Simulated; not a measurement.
# CHBe (doublet): correlated methods under varied settings at distance C1–H3 = 0.990 Å

Aim: run CHBe (doublet) at one geometry under a spread of methods and options, and see what each costs and gives.

Program: an electronic-structure code, Gaussian basis. Level of theory: the settings change from run to run. These are calculated values, not measurements.

33 further runs of the same task are left out: 14 for a known fault of the program, 15 that didn't finish, 4 set aside as unsound or not needed. Runs told in other sessions of the task aren't counted.

## Step 1: The system

The geometry derives from a PBE0/def2-TZVP stationary point (not a proven minimum). One bond is set to the value named and the two fragments are kept rigid.

3 atoms, charge 0, spin multiplicity 2.

Atoms are counted from 1 here; the program's logs count them from 0.

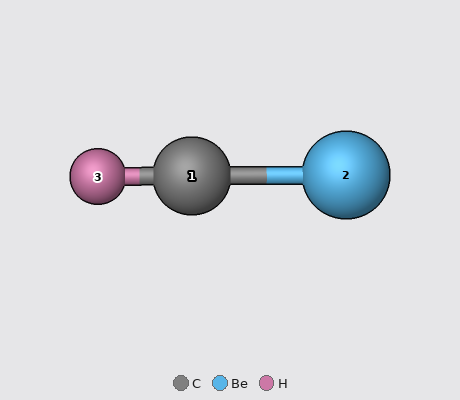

The structure; carbon grey, beryllium blue, hydrogen pink; atoms are numbered from 1 in the order of the file.

Coordinates:

```xyz
3
CHBe
C     0.0000    0.0000    0.2114
Be    0.0000    0.0000   -1.4128
H     0.0000    0.0000    1.2014
```

## Step 2: MP2 on ROHF/6-31G*

in.yaml reads:

```yaml
crystal:
  periodic: [false, false, false]
  atoms:
    - {symbol: C, position_ang: [0.000000, 0.000000, 0.211400]}
    - {symbol: Be, position_ang: [0.000000, 0.000000, -1.412800]}
    - {symbol: H, position_ang: [0.000000, 0.000000, 1.201400]}
basis:
  gaussian: {orbitals: "6-31G*"}
magnetization: {spin_polarized: false, initial_magnetization: 1}
correlation: {method: mp2, electrons: valence}
accuracy: high
```

Launch:

```sh
$ dft run in.yaml --threads 1 --pin off --events-out ev --progress --plain --max-ram 2393MiB
```

Standard output:

```text
Functional definition: HF
  name "HF"
  cite "Fock, Z. Phys. 61, 126 (1930) doi:10.1007/BF01340294"
  parent pbe
  exchange = exact_x
  correlation = 0
600 factors; integrals over basis functions are off by at most 3.1e-9 eV
mean field evaluation 1: about -1435.3699 eV, gradient 2.3e1 eV
mean field evaluation 2: about -1435.3725 eV, gradient 2.3e1 eV
mean field evaluation 4: about -1438.1109 eV, gradient 1.2e1 eV
mean field evaluation 8: about -1438.8524 eV, gradient 2.2e-1 eV
mean field evaluation 16: about -1435.3699 eV, gradient 2.3e1 eV
mean field evaluation 32: about -1438.8527 eV, gradient 2.6e-4 eV
mean field evaluation 64: about -1438.0474 eV, gradient 2.2e-6 eV
mean field evaluation 96: about -1438.8298 eV, gradient 1.6e0 eV
mean field -1438.85271617 eV, -52.8768620298 hartree, gradient 3.0e-8 eV, S^2 0.750000; 10 other end points of the search recorded, 0 dependent functions left out
mean field evaluation 128: about -1440.8722 eV, gradient 7.9e-3 eV
unrestricted determinant -1440.86528910 eV, -52.9508227209 hartree, S^2 1.7648
1 core orbitals not correlated: weight in the atoms' cores, before any rotation towards them, 1.000 or more for the frozen orbitals, at most 0.000 for the correlated occupied ones
reference -1438.85271617 eV, -52.8768620298 hartree; 5, 4 occupied and 26, 27 virtual orbitals, 600 factors
second order -3.12268647 eV of doubles, -0.00677461 eV of singles
Total energy: -1441.98217725 eV, -52.9918676033 hartree
```

Run time: 0.88 s. Hardware: 1 thread of AMD EPYC 7B13, shared host.

## Step 3: CASCI(1,3)/def2-mTZVP

in.yaml: that of step 2 with these lines changed.

```diff
@@ -7,5 +7,4 @@
 basis:
-  gaussian: {orbitals: "6-31G*"}
+  gaussian: {orbitals: def2-mTZVP}
 magnetization: {spin_polarized: false, initial_magnetization: 1}
-correlation: {method: mp2, electrons: valence}
-accuracy: high
+correlation: {active_space: {window: {electrons: 1, orbitals: 3}, fixed_orbitals: true}}
```

Same command.

Standard output:

```text
Functional definition: HF
  name "HF"
  cite "Fock, Z. Phys. 61, 126 (1930) doi:10.1007/BF01340294"
  parent pbe
  exchange = exact_x
  correlation = 0
356 factors; integrals over basis functions are off by at most 1.2e-3 eV
mean field evaluation 1: about -1435.3101 eV, gradient 2.6e1 eV
mean field evaluation 2: about -1435.3140 eV, gradient 2.6e1 eV
mean field evaluation 4: about -1438.4135 eV, gradient 1.1e1 eV
mean field evaluation 8: about -1439.1525 eV, gradient 2.9e-1 eV
mean field evaluation 16: about -1435.3101 eV, gradient 2.6e1 eV
mean field evaluation 32: about -1439.1532 eV, gradient 7.0e-7 eV
mean field evaluation 64: about -1436.5977 eV, gradient 3.3e0 eV
mean field evaluation 96: about -1435.1165 eV, gradient 2.7e1 eV
mean field -1439.15321836 eV, -52.8879052817 hartree, gradient 1.3e-6 eV, S^2 0.750000; 10 other end points of the search recorded, 0 dependent functions left out
reference -1439.15321836 eV, -52.8879052817 hartree; 6, 5 occupied and 27, 28 virtual orbitals, 356 factors
state -1439.15321836 eV, -52.8879052817 hartree
Total energy: -1439.15321836 eV, -52.8879052817 hartree
```

Run time: 0.45 s. Hardware: 1 thread of AMD EPYC 7B13, shared host.

From the report: 2 determinants; active occupations 1.00, 0.00, 0.00. With so small a space the active step adds no correlation: the energy is the mean field's.

## Step 4: CCSD(T) on ROHF/6-31G

in.yaml: that of step 3 with these lines changed.

```diff
@@ -7,4 +7,4 @@
 basis:
-  gaussian: {orbitals: def2-mTZVP}
+  gaussian: {orbitals: 6-31G, point_charges: [{charge: -1.00, position_ang: [4.810, 0.295, -0.595]}]}
 magnetization: {spin_polarized: false, initial_magnetization: 1}
-correlation: {active_space: {window: {electrons: 1, orbitals: 3}, fixed_orbitals: true}}
+correlation: {method: ccsd_t, electrons: all}
```

Same command.

Standard output, shortened:

```text
Functional definition: HF
  name "HF"
  cite "Fock, Z. Phys. 61, 126 (1930) doi:10.1007/BF01340294"
  parent pbe
[...]
284 factors; integrals over basis functions are off by at most 2.3e-4 eV
[...]
mean field -1438.69850427 eV, -52.8711948471 hartree, gradient 5.4e-6 eV, S^2 0.750000; 15 other end points of the search recorded, 0 dependent functions left out
[...]
determinant -1438.69850427 eV, -52.8711948471 hartree, with singles and doubles -1441.18469329 eV, -52.9625606083 hartree
determinant -1438.50015015 eV, -52.8639054676 hartree, with singles and doubles -1440.97133066 eV, -52.9547196764 hartree
determinant -1437.81701636 eV, -52.8388007638 hartree, with singles and doubles -1441.51179213 eV, -52.9745812690 hartree
determinant -1437.81701246 eV, -52.8388006205 hartree, with singles and doubles -1441.51995692 eV, -52.9748813195 hartree
[...]
determinant -1437.81701636 eV, -52.8388007638 hartree, with no singles and doubles
determinant -1437.81701246 eV, -52.8388006205 hartree, with singles and doubles -1442.09282308 eV, -52.9959337624 hartree
determinant -1437.79478488 eV, -52.8379837722 hartree, with singles and doubles -1441.27833301 eV, -52.9660018045 hartree
determinant -1437.77132596 eV, -52.8371216727 hartree, with singles and doubles -1441.25816822 eV, -52.9652607621 hartree
[...]
unrestricted determinant -1440.59594613 eV, -52.9409245492 hartree, S^2 1.7617
reference -1437.81701245 eV, -52.8388006200 hartree; 6, 5 occupied and 14, 15 virtual orbitals, 284 factors
second order -2.99947772 eV of doubles, -0.02172744 eV of singles
cycle   1  -4.27580240 eV  change    8.2e-6 eV  update   2.2e-3
[...]
cycle  12  -4.27581794 eV  change    2.4e-6 eV  update   5.3e-6
perturbative correction -1.27993259 eV, -0.0470366550 hartree
WARN: the results are in doubt because among natural orbitals full CI differs from the method by +0.390 eV
Total energy: -1443.37276297 eV, -53.0429706861 hartree
In doubt: among natural orbitals full CI differs from the method by +0.390 eV
```

Run time: 5.5 s. Hardware: 1 thread of AMD EPYC 7B13, shared host.

From the report: correlation -5.5558 eV; T1 0.176; largest double amplitude 0.89. Mind the lines of doubt at the end of the log.

## Step 5: MRCISD+Q(3,6)/6-31G

in.yaml reads:

```yaml
crystal:
  periodic: [false, false, false]
  atoms:
    - {symbol: C, position_ang: [0.000000, 0.000000, 0.211400]}
    - {symbol: Be, position_ang: [0.000000, 0.000000, -1.412800]}
    - {symbol: H, position_ang: [0.000000, 0.000000, 1.201400]}
basis:
  gaussian: {orbitals: 6-31G}
magnetization: {spin_polarized: false, initial_magnetization: 1}
hamiltonian: {pseudopotentials: {relativity: scalar}}
correlation: {method: fic_mrcisd_q, electrons: outside_noble_gas, active_space: {window: {electrons: 3, orbitals: 6}}}
```

The command is unchanged.

Standard output, shortened:

```text
Functional definition: HF
  name "HF"
  cite "Fock, Z. Phys. 61, 126 (1930) doi:10.1007/BF01340294"
  parent pbe
[...]
284 factors; integrals over basis functions are off by at most 2.3e-4 eV
[...]
mean field -1438.98899859 eV, -52.8818703164 hartree, gradient 3.4e-6 eV, S^2 0.750000; 10 other end points of the search recorded, 0 dependent functions left out
reference -1438.98899859 eV, -52.8818703164 hartree; 6, 5 occupied and 14, 15 virtual orbitals, 284 factors
state -1440.88038373 eV, -52.9513774382 hartree
contracted CI cycle   1: correlation 0.00000000 eV, 0.0000000000 hartree, residual 1.02e1 eV
contracted CI cycle   2: correlation -1.69727389 eV, -0.0623736648 hartree, residual 2.44e0 eV
contracted CI cycle   3: correlation -1.82290115 eV, -0.0669903816 hartree, residual 7.77e-1 eV
contracted CI cycle   4: correlation -1.83754469 eV, -0.0675285220 hartree, residual 2.51e-1 eV
contracted CI cycle   5: correlation -1.83908766 eV, -0.0675852249 hartree, residual 7.41e-2 eV
contracted CI cycle   6: correlation -1.83922535 eV, -0.0675902848 hartree, residual 2.47e-2 eV
contracted CI cycle   7: correlation -1.83924081 eV, -0.0675908530 hartree, residual 8.82e-3 eV
contracted CI cycle   8: correlation -1.83924281 eV, -0.0675909265 hartree, residual 3.02e-3 eV
contracted CI cycle   9: correlation -1.83924303 eV, -0.0675909346 hartree, residual 9.69e-4 eV
state -1440.88038373 eV, -52.9513774382 hartree; corrected -1442.79444029 eV, -53.0217177193 hartree
Total energy: -1442.79444029 eV, -53.0217177193 hartree
Relativity: scalar
```

It took 1.4 s on 1 thread of AMD EPYC 7B13, shared host.

From the report: 24 determinants; active occupations 1.00, 1.00, 1.00, 0.00, 0.00, 0.00.

## Step 6: MRCISD+Q(3,8)/6-31G

in.yaml reads:

```yaml
crystal:
  periodic: [false, false, false]
  atoms:
    - {symbol: C, position_ang: [0.000000, 0.000000, 0.211400]}
    - {symbol: Be, position_ang: [0.000000, 0.000000, -1.412800]}
    - {symbol: H, position_ang: [0.000000, 0.000000, 1.201400]}
basis:
  gaussian: {orbitals: 6-31G}
magnetization: {spin_polarized: false, initial_magnetization: 1}
correlation: {method: fic_mrcisd_q, electrons: outside_noble_gas, active_space: {window: {electrons: 3, orbitals: 8}}}
```

Same command.

Standard output, shortened:

```text
Functional definition: HF
  name "HF"
  cite "Fock, Z. Phys. 61, 126 (1930) doi:10.1007/BF01340294"
  parent pbe
[...]
284 factors; integrals over basis functions are off by at most 2.3e-4 eV
[...]
mean field -1438.53532920 eV, -52.8651982740 hartree, gradient 3.4e-6 eV, S^2 0.750000; 10 other end points of the search recorded, 0 dependent functions left out
reference -1438.53532920 eV, -52.8651982740 hartree; 6, 5 occupied and 14, 15 virtual orbitals, 284 factors
state -1440.45595165 eV, -52.9357798470 hartree
contracted CI cycle   1: correlation 0.00000000 eV, 0.0000000000 hartree, residual 1.02e1 eV
contracted CI cycle   2: correlation -1.74547309 eV, -0.0641449531 hartree, residual 1.74e0 eV
contracted CI cycle   3: correlation -1.81151131 eV, -0.0665718127 hartree, residual 4.02e-1 eV
contracted CI cycle   4: correlation -1.81496031 eV, -0.0666985611 hartree, residual 1.20e-1 eV
contracted CI cycle   5: correlation -1.81527083 eV, -0.0667099724 hartree, residual 3.87e-2 eV
contracted CI cycle   6: correlation -1.81530450 eV, -0.0667112101 hartree, residual 1.22e-2 eV
contracted CI cycle   7: correlation -1.81530785 eV, -0.0667113329 hartree, residual 3.95e-3 eV
contracted CI cycle   8: correlation -1.81530819 eV, -0.0667113454 hartree, residual 1.22e-3 eV
state -1440.45595165 eV, -52.9357798470 hartree; corrected -1442.34248377 eV, -53.0051086236 hartree
Total energy: -1442.34248377 eV, -53.0051086236 hartree
```

It took 4 s on 1 thread of AMD EPYC 7B13, shared host.

From the report: 54 determinants; active occupations 1.00, 0.99, 0.99, 0.00, 0.00, 0.00, 0.00, 0.00.

(Continued in part 2 of 2.)
